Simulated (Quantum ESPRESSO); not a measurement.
# Phonon dispersion of cubic BN

BN (space group F4̄3m, No. 216), a = 3.623 Å. Frequencies computed with PBE in Quantum ESPRESSO by linear response on a 4 × 4 × 4 mesh of wavevectors (a plane-wave cutoff of 612 eV and 12 × 12 × 12 k-points), at the computed lattice constants. The density of states beside it is slightly smoothed.

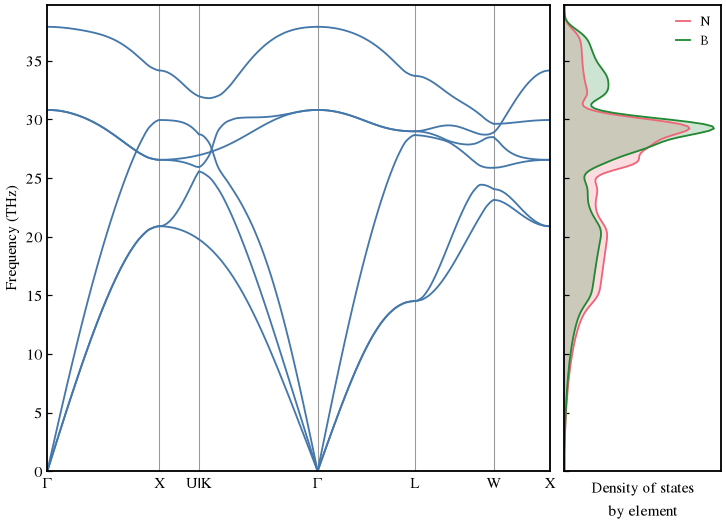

With two atoms in the primitive cell there are six branches, three of them acoustic. The top of the dispersion is 37.88 THz, reached at Γ. Half of the modes lie below 27.16 THz, and the density of states is highest near 29.20 THz. The slopes of the acoustic branches next to Γ give speeds of sound towards X of 11.0 km/s for the two transverse waves and 15.3 km/s for the longitudinal one.

Measured cost of this study's runs, whether or not they are used above (PBE, BN, 2 atoms, k-mesh 12×12×12, cutoff 45 Ry), on shared hosts:

| program | run | q-mesh | hardware | wall time |
| --- | --- | --- | --- | --- |
| Quantum ESPRESSO's pw.x | SCF | – | 4 MPI ranks of Arm Neoverse V2 | 1.9 s |
| Quantum ESPRESSO's ph.x | phonons by linear response | 4×4×4 | 4 MPI ranks of Arm Neoverse V2 | 7.5 min |
| Quantum ESPRESSO's matdyn.x | phonon dispersion | 4×4×4 | 1 thread of Arm Neoverse V2 | 0.46 s |

Each time is that of one step. Some steps read the files of earlier runs, which need not all be listed here.

[This study's Quantum ESPRESSO runs used version 7.5.]
